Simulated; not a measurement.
# TiGePd3: from a guess to a relaxed structure, part 2 of 3

The task: take a trial cell of TiGePd3 to zero force and stress.

DFT PBE, scalar-relativistic, plane waves, PAW.

**3. A loose first relaxation**

input.yaml

```yaml
crystal:
  lattice:
    - [4.05399284, 0.0, 0.0]
    - [0.0, 4.05399284, 0.0]
    - [0.0, 0.0, 4.05399284]
  atoms:
    - { symbol: Ti, position: [0.5, 0.5, 0.5] }
    - { symbol: Ge, position: [0.0, 0.0, 0.0] }
    - { symbol: Pd, position: [0.0, 0.5, 0.5] }
    - { symbol: Pd, position: [0.5, 0.0, 0.5] }
    - { symbol: Pd, position: [0.5, 0.5, 0.0] }
basis:
  ecutwfc: 420
kpoints:
  mp_grid: { grid: [4, 4, 4] }
hamiltonian:
  xc: pbe
scf:
  occupations: { method: gaussian, width: 0.1 }
  lower_state_search: "off"
output:
  forces: true
  stress: true
  eigenvalues: true
relax:
  adjacent_minimum: "off"
  f_tol: 0.04
  max_steps: 70
  cell: { stress_tol: 0.4 }
```

On the command line:

```
$ dft run input.yaml --threads 1 --pin off --max-ram 2560MiB --backend cpu --events-out ev --progress --plain --runs-dir out
```

Output:

```text
Warning: RAYON_NUM_THREADS=1 ignored (pool sized by the plan → 1); use --threads N
Engine: dft, x86_64-unknown-linux-gnu
Pseudopotentials: kind: paw
Pseudopotential: Ti, paw, valence charge 12, recommended cutoff 420 eV (normal), Ti.paw
Pseudopotential: Ge, paw, valence charge 14, recommended cutoff 420 eV (normal), Ge.paw
Pseudopotential: Pd, paw, valence charge 18, recommended cutoff 420 eV (normal), Pd.paw
Functional definition: PBE
  parameter kappa = 0.804
  parameter beta = 0.06672455060314922
  exchange = pbe_x(kappa = kappa, mu = beta*pi^2/3)
  correlation = pbe_c(beta = beta)
Crystal: 5 atoms, lattice volume = 66.627 Å³
Basis set: ecut = 420 eV, 1309 PW (Γ), exchange–correlation on 60×60×60 points (8 copies of the dense FFT grid, shifted against one another)
Bands: 48, of which v1, the nominal top of the filled ones, is band 40 counted from 1 (39 counted from 0)
Symmetry: 48 space group operations
Space group: Pm-3m (ITA 221), of the structure as read, at distance tolerance 4.1e-5 Å
k-points: 10 of 64
Non-local potential: Ti, projectors of the file, l = 0: 3, l = 1: 2, l = 2: 3, l = 3: 1
Non-local potential: Ge, projectors of the file, l = 0: 2, l = 1: 2, l = 2: 3, l = 3: 1
Non-local potential: Pd, projectors of the file, l = 0: 2, l = 1: 2, l = 2: 2, l = 3: 1
PAW form: soft (Blöchl's): semilocal exchange-correlation on the pseudo side does not see the compensation charge
PAW one-centre angular grid: Ti, 590 points (default); XC on 64 Gauss nodes
PAW one-centre angular grid: Ge, 590 points (default); XC on 64 Gauss nodes
PAW one-centre angular grid: Pd, 590 points (default); XC on 64 Gauss nodes
Initial density: superposition of atomic densities (neutral atoms: chi_scale 0, normalization atom), corrected by the library's trained network
Initial wavefunctions: pseudopotential atomic-orbital guess
Functional: x = pbe(κ = 0.804, μ = 0.2195149727645171), c = pbe(β = 0.06672455060314922)
SCF iter   1: F=—  HF=-27703.555811 eV  |F-HF|=—  |Δ(HF+E_count)|=         —  Δρ=2.42e-2  dr2=5.90e-1  ethr=1.77e-3  ⟨swp⟩=5.8  Hψ=1697  notcnv=0  defer=1
preconditioner: auto → Kerker (q_TF=auto, 2.813 Å⁻¹)  [metal: Δε(μ)=0.054 eV  Ē_g=12.023 eV  σ=0.100 eV  W_gap=0.30  n_scr=26 (ndim 8)  ℏωp=31.5 eV  f_vac=0.000  D(μ)=3.03/eV (n_scr^D=26)]
SCF iter   2: F=—  HF=-27703.509924 eV  |F-HF|=—  |Δ(HF+E_count)|=   4.59e-2  Δρ=1.29e-2  dr2=1.80e-1  ethr=7.38e-4  ⟨swp⟩=2.0  Hψ=614  notcnv=0  defer=7
SCF iter   3: F=—  HF=-27703.494140 eV  |F-HF|=—  |Δ(HF+E_count)|=   1.58e-2  Δρ=3.32e-3  dr2=4.78e-3  ethr=2.25e-4  ⟨swp⟩=2.0  Hψ=615  notcnv=0  defer=7
SCF iter   4: F=—  HF=-27703.493958 eV  |F-HF|=—  |Δ(HF+E_count)|=   1.82e-4  Δρ=6.88e-4  dr2=4.44e-4  ethr=5.98e-6  ⟨swp⟩=2.0  Hψ=638  notcnv=0  defer=8
SCF iter   5: F=—  HF=-27703.493908 eV  |F-HF|=—  |Δ(HF+E_count)|=   4.99e-5  Δρ=3.70e-4  dr2=1.75e-4  ethr=5.55e-7  ⟨swp⟩=2.6  Hψ=817  notcnv=0  defer=8
SCF iter   6: F=—  HF=-27703.493892 eV  |F-HF|=—  |Δ(HF+E_count)|=   1.63e-5  Δρ=5.87e-5  dr2=2.34e-6  ethr=2.19e-7  ⟨swp⟩=1.6  Hψ=478  notcnv=0  defer=8
SCF iter   7: F=—  HF=-27703.493495 eV  |F-HF|=—  |Δ(HF+E_count)|=   3.97e-4  Δρ=4.25e-5  dr2=1.40e-6  ethr=2.93e-9  ⟨swp⟩=2.0  Hψ=840  notcnv=0  defer=8
SCF iter   8: F=-27703.493495 eV  HF=-27703.493495 eV  |F-HF|=4.75e-8  |Δ(HF+E_count)|=   4.33e-7  Δρ=8.27e-6  dr2=4.97e-8  ethr=1.25e-10  ⟨swp⟩=6.9  Hψ=1951  notcnv=0
SCF 1 converged in 8 iterations: F = -27703.493495 eV  dr2 = 4.97e-8
relax step   1: F+E_penalty+E_count = -27703.49349473 eV  Δ(F+E_penalty+E_count) = +0.000e0 eV  max|allowed force component| = 5.259e-29 eV/Å  Δτ_max = 0.0000 Å  P = +95.420 GPa  Ω = 66.627 Å³  (8 SCF iters, dr2 threshold 1.00e-7 eV, accepted)
Crystal: 5 atoms, lattice volume = 76.854 Å³
Basis set: ecut = 420 eV, 1503 PW (Γ), exchange–correlation on 60×60×60 points (8 copies of the dense FFT grid, shifted against one another)
Initial density: handed on by an earlier stage of this run
Initial wavefunctions: those handed on with the density
SCF iter   1: F=—  HF=-27708.241818 eV  |F-HF|=—  |Δ(HF+E_count)|=         —  Δρ=4.81e-2  dr2=2.88e0  ethr=3.10e-3  ⟨swp⟩=4.8  Hψ=1473  notcnv=0
preconditioner: auto → Resta (q_TF=auto, 2.747 Å⁻¹)  ε∞=7.7  [insulator: Δε(μ)=0.135 eV  Ē_g=11.321 eV  σ=0.100 eV  W_gap=0.62  n_scr=26 (ndim 8)  ℏωp=29.3 eV  f_vac=0.000  D(μ)=2.61/eV (n_scr^D=18)  ε∞_Penn≈7.7]
SCF iter   2: F=—  HF=-27707.914938 eV  |F-HF|=—  |Δ(HF+E_count)|=   3.27e-1  Δρ=2.65e-2  dr2=9.28e-1  ethr=3.10e-3  ⟨swp⟩=2.3  Hψ=619  notcnv=0  defer=12
SCF iter   3: F=—  HF=-27707.859998 eV  |F-HF|=—  |Δ(HF+E_count)|=   5.49e-2  Δρ=2.08e-2  dr2=5.59e-1  ethr=1.16e-3  ⟨swp⟩=2.7  Hψ=692  notcnv=0  defer=19
SCF iter   4: F=—  HF=-27707.817653 eV  |F-HF|=—  |Δ(HF+E_count)|=   4.23e-2  Δρ=8.99e-3  dr2=1.06e-1  ethr=6.98e-4  ⟨swp⟩=2.2  Hψ=618  notcnv=0  defer=16
SCF iter   5: F=—  HF=-27707.810713 eV  |F-HF|=—  |Δ(HF+E_count)|=   6.94e-3  Δρ=1.07e-3  dr2=5.81e-4  ethr=1.32e-4  ⟨swp⟩=1.6  Hψ=474  notcnv=0  defer=16
SCF iter   6: F=—  HF=-27707.809826 eV  |F-HF|=—  |Δ(HF+E_count)|=   8.87e-4  Δρ=2.89e-4  dr2=6.54e-5  ethr=7.27e-7  ⟨swp⟩=2.0  Hψ=699  notcnv=0  defer=16
SCF iter   7: F=—  HF=-27707.809585 eV  |F-HF|=—  |Δ(HF+E_count)|=   2.40e-4  Δρ=2.22e-4  dr2=6.79e-5  ethr=8.18e-8  ⟨swp⟩=2.0  Hψ=707  notcnv=0  defer=16
SCF iter   8: F=—  HF=-27707.809580 eV  |F-HF|=—  |Δ(HF+E_count)|=   5.10e-6  Δρ=2.20e-5  dr2=5.67e-7  ethr=8.18e-8  ⟨swp⟩=1.0  Hψ=464  notcnv=0  defer=16
SCF iter   9: F=-27707.809580 eV  HF=-27707.809580 eV  |F-HF|=1.48e-8  |Δ(HF+E_count)|=   7.52e-8  Δρ=4.30e-6  dr2=1.03e-8  ethr=6.25e-10  ⟨swp⟩=8.2  Hψ=1660  notcnv=0
SCF 2 converged in 9 iterations: F = -27707.809580 eV  dr2 = 1.03e-8
relax step   2: F+E_penalty+E_count = -27707.80958027 eV  Δ(F+E_penalty+E_count) = -4.316e0 eV  max|allowed force component| = 2.553e-29 eV/Å  Δτ_max = 0.0000 Å  P = +45.445 GPa  Ω = 76.854 Å³  energy of the carried Pulay correction = -1.034e-2 eV  (9 SCF iters, dr2 threshold 5.00e-7 eV, accepted)
Crystal: 5 atoms, lattice volume = 88.077 Å³
Basis set: ecut = 420 eV, 1743 PW (Γ), exchange–correlation on 60×60×60 points (8 copies of the dense FFT grid, shifted against one another)
SCF iter   1: F=—  HF=-27710.294480 eV  |F-HF|=—  |Δ(HF+E_count)|=         —  Δρ=4.46e-2  dr2=2.99e0  ethr=3.10e-3  ⟨swp⟩=4.9  Hψ=1538  notcnv=0
preconditioner: auto → Resta (q_TF=auto, 2.685 Å⁻¹)  ε∞=7.8  [insulator: Δε(μ)=0.339 eV  Ē_g=10.549 eV  σ=0.100 eV  W_gap=0.53  n_scr=26 (ndim 8)  ℏωp=27.4 eV  f_vac=0.000  D(μ)=6.00/eV (n_scr^D=80)  ε∞_Penn≈7.8]
SCF iter   2: F=—  HF=-27709.978175 eV  |F-HF|=—  |Δ(HF+E_count)|=   3.16e-1  Δρ=2.31e-2  dr2=8.43e-1  ethr=3.10e-3  ⟨swp⟩=2.3  Hψ=618  notcnv=0  defer=12
preconditioner: auto → Kerker (q_TF=auto, 2.685 Å⁻¹)  [metal: Δε(μ)=0.072 eV  Ē_g=10.373 eV  σ=0.100 eV  W_gap=0.39  n_scr=26 (ndim 8)  ℏωp=27.4 eV  f_vac=0.000  D(μ)=5.93/eV (n_scr^D=80)]
SCF iter   3: F=—  HF=-27709.928389 eV  |F-HF|=—  |Δ(HF+E_count)|=   4.98e-2  Δρ=1.76e-2  dr2=4.68e-1  ethr=1.05e-3  ⟨swp⟩=2.4  Hψ=673  notcnv=0  defer=20
SCF iter   4: F=—  HF=-27709.896188 eV  |F-HF|=—  |Δ(HF+E_count)|=   3.22e-2  Δρ=6.64e-3  dr2=7.32e-2  ethr=5.84e-4  ⟨swp⟩=2.1  Hψ=597  notcnv=0  defer=16
SCF iter   5: F=—  HF=-27709.892805 eV  |F-HF|=—  |Δ(HF+E_count)|=   3.38e-3  Δρ=1.95e-3  dr2=3.53e-3  ethr=9.14e-5  ⟨swp⟩=2.0  Hψ=597  notcnv=0  defer=16
SCF iter   6: F=—  HF=-27709.891119 eV  |F-HF|=—  |Δ(HF+E_count)|=   1.69e-3  Δρ=5.07e-4  dr2=2.59e-4  ethr=4.41e-6  ⟨swp⟩=2.0  Hψ=701  notcnv=0  defer=16
SCF iter   7: F=—  HF=-27709.890846 eV  |F-HF|=—  |Δ(HF+E_count)|=   2.73e-4  Δρ=2.30e-4  dr2=9.98e-5  ethr=3.24e-7  ⟨swp⟩=2.0  Hψ=713  notcnv=0  defer=16
SCF iter   8: F=—  HF=-27709.890836 eV  |F-HF|=—  |Δ(HF+E_count)|=   9.37e-6  Δρ=7.10e-5  dr2=5.96e-6  ethr=1.25e-7  ⟨swp⟩=2.0  Hψ=572  notcnv=0  defer=16
SCF iter   9: F=-27709.890836 eV  HF=-27709.890836 eV  |F-HF|=1.74e-7  |Δ(HF+E_count)|=   2.97e-7  Δρ=1.54e-5  dr2=2.42e-7  ethr=6.25e-10  ⟨swp⟩=8.0  Hψ=1895  notcnv=0
SCF 3 converged in 9 iterations: F = -27709.890836 eV  dr2 = 2.42e-7
relax step   3: F+E_penalty+E_count = -27709.89083602 eV  Δ(F+E_penalty+E_count) = -2.081e0 eV  max|allowed force component| = 9.440e-29 eV/Å  Δτ_max = 0.0000 Å  P = +17.220 GPa  Ω = 88.077 Å³  energy of the carried Pulay correction = -2.013e-2 eV  (9 SCF iters, dr2 threshold 5.00e-7 eV, accepted)
[... 15 lines left out ...]
relax step   4: F+E_penalty+E_count = -27710.39814449 eV  Δ(F+E_penalty+E_count) = -5.073e-1 eV  max|allowed force component| = 6.474e-29 eV/Å  Δτ_max = 0.0000 Å  P = +2.511 GPa  Ω = 96.667 Å³  energy of the carried Pulay correction = -2.673e-2 eV  (9 SCF iters, dr2 threshold 5.00e-7 eV, accepted)
[... 11 lines left out ...]
relax step   5: F+E_penalty+E_count = -27710.41006388 eV  Δ(F+E_penalty+E_count) = -1.192e-2 eV  max|allowed force component| = 1.862e-29 eV/Å  Δτ_max = 0.0000 Å  P = +0.070 GPa  Ω = 98.304 Å³  energy of the carried Pulay correction = -2.791e-2 eV  (6 SCF iters, dr2 threshold 5.00e-7 eV, accepted)
[... 14 lines left out ...]
relax step   6: F+E_penalty+E_count = -27710.63242726 eV  Δ(F+E_penalty+E_count) = -2.224e-1 eV  max|allowed force component| = 1.930e-29 eV/Å  Δτ_max = 0.0000 Å  P = +4.416 GPa  Ω = 98.304 Å³  stress off target by 4.42e0 GPa  SCF on the basis re-selected at this cell (its energy is not comparable with the rows above)  (9 SCF iters)
[... 12 lines left out ...]
relax step   7: F+E_penalty+E_count = -27710.68714844 eV  Δ(F+E_penalty+E_count) = -5.472e-2 eV  max|allowed force component| = 2.489e-29 eV/Å  Δτ_max = 0.0000 Å  P = +1.543 GPa  Ω = 101.345 Å³  energy of the carried Pulay correction = -1.070e-3 eV  (7 SCF iters, dr2 threshold 5.00e-7 eV, accepted)
[... 12 lines left out ...]
relax step   8: F+E_penalty+E_count = -27710.69518151 eV  Δ(F+E_penalty+E_count) = -8.033e-3 eV  max|allowed force component| = 1.016e-28 eV/Å  Δτ_max = 0.0000 Å  P = +0.083 GPa  Ω = 103.116 Å³  energy of the carried Pulay correction = -1.885e-3 eV  (7 SCF iters, dr2 threshold 5.00e-7 eV, accepted)
iter 1 solved again at ethr=2.87e-8 eV; its pass at ethr=3.10e-3 eV (dr2=2.30e-5 eV) is discarded
SCF iter   1: F=—  HF=-27710.693192 eV  |F-HF|=—  |Δ(HF+E_count)|=         —  Δρ=6.57e-4  dr2=1.06e-5  ethr=2.87e-8  ⟨swp⟩=3.0  Hψ=2909  notcnv=0
preconditioner: auto → Kerker (q_TF=auto, 2.615 Å⁻¹)  [metal: Δε(μ)=0.060 eV  Ē_g=9.516 eV  σ=0.100 eV  W_gap=0.32  n_scr=26 (ndim 8)  ℏωp=25.3 eV  f_vac=0.000  D(μ)=5.54/eV (n_scr^D=56)]
SCF iter   2: F=—  HF=-27710.695612 eV  |F-HF|=—  |Δ(HF+E_count)|=   2.42e-3  Δρ=3.34e-4  dr2=2.64e-6  ethr=1.33e-8  ⟨swp⟩=2.0  Hψ=676  notcnv=0
SCF iter   3: F=—  HF=-27710.696389 eV  |F-HF|=—  |Δ(HF+E_count)|=   7.77e-4  Δρ=1.66e-5  dr2=3.28e-8  ethr=3.30e-9  ⟨swp⟩=2.0  Hψ=714  notcnv=0
SCF iter   4: F=—  HF=-27710.696390 eV  |F-HF|=—  |Δ(HF+E_count)|=   1.51e-6  Δρ=3.77e-6  dr2=5.62e-9  ethr=4.10e-11  ⟨swp⟩=2.0  Hψ=716  notcnv=0
iter 5 did not close the SCF: its close was put off for the readings that it lacked (scf_convergence_deferred on its scf_iter line)
SCF iter   5: F=-27710.696390 eV  HF=-27710.696390 eV  |F-HF|=1.82e-10  |Δ(HF+E_count)|=   5.45e-8  Δρ=8.58e-7  dr2=8.38e-10  ethr=7.02e-12  ⟨swp⟩=2.2  Hψ=659  notcnv=0
SCF iter   6: F=-27710.696390 eV  HF=-27710.696390 eV  |F-HF|=4.73e-11  |Δ(HF+E_count)|=  5.82e-11  Δρ=3.63e-7  dr2=1.80e-10  ethr=1.05e-12  ⟨swp⟩=2.0  Hψ=1479  notcnv=0
SCF 9 converged in 6 iterations: F = -27710.696390 eV  dr2 = 1.80e-10
relax step   9: F+E_penalty+E_count = -27710.69639028 eV  Δ(F+E_penalty+E_count) = -1.209e-3 eV  max|allowed force component| = 3.597e-29 eV/Å  Δτ_max = 0.0000 Å  P = +0.035 GPa  Ω = 103.116 Å³  stress off target by 3.51e-2 GPa  SCF on the basis re-selected at this cell (its energy is not comparable with the rows above)  (6 SCF iters)
basis re-selected at this cell: Δ(F+E_penalty+E_count) = -1.209e-3 eV, ΔP = -0.048 GPa vs the last step (what re-selecting the basis moved, of the pressure what is left beyond the Pulay correction that the steps carried, after the strain that the cell walked since its last selection, with what the two solves' SCF thresholds leave and, on support functions, any second-order correction that the steps lacked; it is no measure of the basis error at this ecutwfc). This SCF's stress stands 3.51e-2 GPa from its target on what of the cell is left free (relax.cell.stress_tol is 4.00e-1 GPa) and its largest allowed force component is 3.60e-29 eV/Å (relax.f_tol is 4.00e-2 eV/Å): within both
SCF converged after 6 iterations
Free energy (F): -27710.696390 eV
Harris-Foulkes:  -27710.696390 eV  (|F-HF|=4.73e-11)
Internal energy: -27710.668687 eV  (E = F + TS)
E sigma→0 (E₀):  -27710.682539 eV
Entropy (-TS):   -0.027704 eV (-5.541 meV/atom)
Fermi energy:    12.276366 eV
--- Per-component energies (eV) ---
  E_band       = -1132.907241
  E_kinetic    = 1927.473175
  E_local      = -10769.610207  (includes V_loc(G=0)·N_el)
  E_nonlocal   = 1075.263800
  E_hartree    = 4459.845004
  E_xc         = -675.540253
  E_vxc        = -816.164629  (∫ρ·V_xc dr)
  E_paw        = -14317.025248  (= ΣΔE_a)
  E_vpaw       = -1469.560925  (= ΣTr[D̂ρ^β])
  E_aug_tail   = 0.001101  (compensation charges beyond the density's cutoff)
  E_ewald      = -9411.076058
  E_smearing   = -0.027704  (= −TS)
  E_closure    = 0.000000  (closes the sum)
  Σ components = -27710.696390   (vs F -27710.696390, Δ=0.00e0)
--- Forces (eV/Å), atoms counted from 1 ---
  atom   1  Ti     0.00000000     0.00000000     0.00000000
  atom   2  Ge     0.00000000    -0.00000000     0.00000000
  atom   3  Pd     0.00000000    -0.00000000     0.00000000
  atom   4  Pd    -0.00000000    -0.00000000    -0.00000000
  atom   5  Pd    -0.00000000    -0.00000000     0.00000000
  max |Σ_I F_I| component: 1.15e-28 eV/Å
--- Stress (GPa, compression-positive) ---
        0.035112      -0.000000      -0.000000
       -0.000000       0.035112      -0.000000
       -0.000000      -0.000000       0.035112
  P = ⅓ Tr σ = 0.0351 GPa (0.351 kbar)
--- Band table (eV; the first three rows and the last of 10) ---
  k-point 0: bands = ["-72.5127", "-72.5083", "-72.5083", "-45.3592", "-38.7604", "-38.7604", "-38.7604", "-38.0343", "-38.0343", "-38.0343", "-38.0302", "-38.0302", "-38.0302", "-21.6537", "-21.6537", "-21.6537", "-12.6045", "-12.6045", "-12.6045", "-12.6044", "-12.6044", "3.6562", "6.9309", "7.1704", "7.1704", "7.1704", "7.3159", "7.3159", "8.8994", "8.8994", "9.8022", "9.8022", "9.8022", "10.0700", "10.0700", "10.0700", "10.5644", "10.7786", "11.6380", "11.6380", "11.6380", "13.3234", "13.3234", "14.4672", "14.4672", "14.4672", "16.9887", "16.9887"]
  k-point 1: bands = ["-72.5121", "-72.5088", "-72.5083", "-45.3654", "-38.7603", "-38.7603", "-38.7439", "-38.0346", "-38.0337", "-38.0337", "-38.0308", "-38.0308", "-38.0302", "-21.6918", "-21.6547", "-21.6547", "-12.6045", "-12.6045", "-12.6045", "-12.6044", "-12.6041", "3.9205", "6.9594", "7.2077", "7.3284", "7.4498", "7.4498", "7.8767", "8.6056", "9.1256", "9.4234", "9.4234", "9.7293", "9.7456", "9.7513", "9.7513", "10.0703", "10.3965", "11.9554", "12.4740", "12.4740", "13.3232", "13.7576", "14.1206", "14.1206", "14.4545", "15.8977", "16.5626"]
  k-point 2: bands = ["-72.5112", "-72.5097", "-72.5083", "-45.3716", "-38.7601", "-38.7601", "-38.7274", "-38.0350", "-38.0324", "-38.0324", "-38.0322", "-38.0322", "-38.0303", "-21.7298", "-21.6556", "-21.6556", "-12.6045", "-12.6045", "-12.6045", "-12.6043", "-12.6037", "4.2637", "6.7903", "7.2466", "7.3403", "7.9002", "7.9002", "8.0179", "8.8562", "8.8562", "8.9267", "9.4775", "9.5157", "9.5874", "9.5874", "9.6874", "10.0705", "10.1041", "11.9257", "12.6822", "13.3257", "13.3754", "13.3754", "14.0090", "14.0090", "14.4420", "15.4749", "15.4749"]
  k-point 9: bands = ["-72.5097", "-72.5097", "-72.5097", "-45.3964", "-38.7335", "-38.7335", "-38.7154", "-38.0463", "-38.0463", "-38.0463", "-38.0187", "-38.0187", "-38.0187", "-21.7336", "-21.7336", "-21.7336", "-12.6048", "-12.6048", "-12.6048", "-12.6034", "-12.6034", "4.5674", "7.9243", "7.9243", "7.9243", "8.9861", "8.9861", "8.9861", "9.0624", "9.0624", "9.0624", "9.8905", "9.8905", "9.8905", "10.0193", "10.0617", "10.0617", "10.2920", "10.2920", "10.2920", "11.7415", "12.1950", "12.1950", "13.1162", "13.1162", "13.1162", "13.3784", "13.3784"]
--- Relaxed structure (7 steps of the walk, 7 accepted, 2 SCFs on fresh bases) ---
  F+E_penalty+E_count = -27710.69639028 eV   max|allowed force component| = 3.597e-29 eV/Å   (the final SCF, on the basis selected at the relaxed cell)
  cell:  # Å, volume = 103.1156 Å³
    - [4.68930087425963, 1.0466225541529383e-32, -8.987673073807098e-34]
    - [1.5602038726562012e-32, 4.68930087425963, 0.0]
    - [2.182720603638867e-33, 0.0, 4.68930087425963]
  atoms:
    - { symbol: Ti, position: [0.49999999999999994, 0.49999999999999994, 0.49999999999999994] }
    - { symbol: Ge, position: [-5.072360835551968e-37, 9.773573317919229e-37, 2.845470712239999e-37] }
    - { symbol: Pd, position: [4.070260280345876e-36, 0.49999999999999994, 0.49999999999999994] }
    - { symbol: Pd, position: [0.49999999999999994, -1.3608772955806013e-37, 0.49999999999999994] }
    - { symbol: Pd, position: [0.49999999999999994, 0.49999999999999994, 3.71148354554921e-38] }
```

It took 99 s on 1 thread of Intel Xeon at 2.50GHz (Skylake/Cascade Lake), shared host; peak memory 0.43 GiB.

Step by step:

| step | energy from step 1 (eV/cell) | largest force component (eV/Å) | pressure (GPa) | volume (Å³) |
| --- | --- | --- | --- | --- |
| 1 | 0.0000 | 0.0000 | 95.42 | 66.63 |
| 2 | -4.3161 | 0.0000 | 45.44 | 76.85 |
| 3 | -6.3973 | 0.0000 | 17.22 | 88.08 |
| 4 | -6.9046 | 0.0000 | 2.51 | 96.67 |
| 5 | -6.9166 | 0.0000 | 0.07 | 98.30 |
| 6 | -7.1389 | 0.0000 | 4.42 | 98.30 |
| 7 | -7.1937 | 0.0000 | 1.54 | 101.35 |
| 8 | -7.2017 | 0.0000 | 0.08 | 103.12 |
| 9 | -7.2029 | 0.0000 | 0.04 | 103.12 |

Step 1 is the start. Steps 6, 9 each repeat the geometry before them on a plane-wave basis chosen anew, so the energy can jump there without any move.

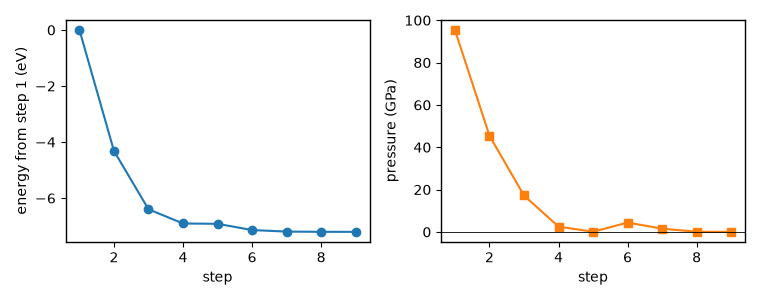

Energy and pressure along the relaxation.

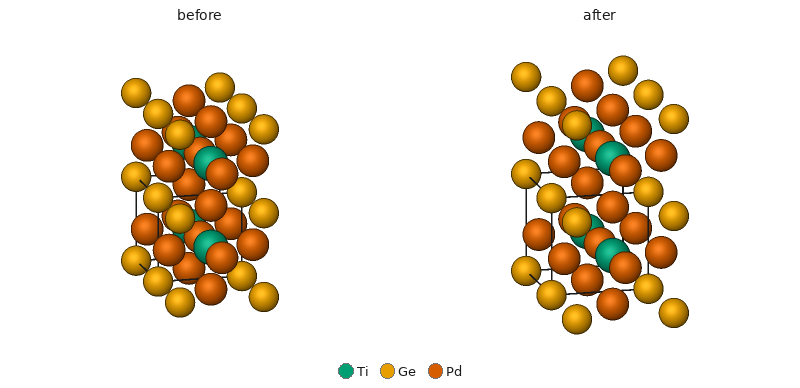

The structure before (left) and after (right) the relaxation, drawn at the same scale.

|  | before | after | change |
| --- | --- | --- | --- |
| a (Å) | 4.054 | 4.689 | +15.7 % |
| b (Å) | 4.054 | 4.689 | +15.7 % |
| c (Å) | 4.054 | 4.689 | +15.7 % |
| volume (Å³/atom) | 13.33 | 20.62 | +54.8 % |
| shortest distance (Å) | 2.027 | 2.345 | +15.7 % |
| space group (0.01 Å) | Pm-3m | Pm-3m | same |

The run keeps the 48 symmetry operations of the start, so it could not have lowered the symmetry.

[end of part 2 of 3]
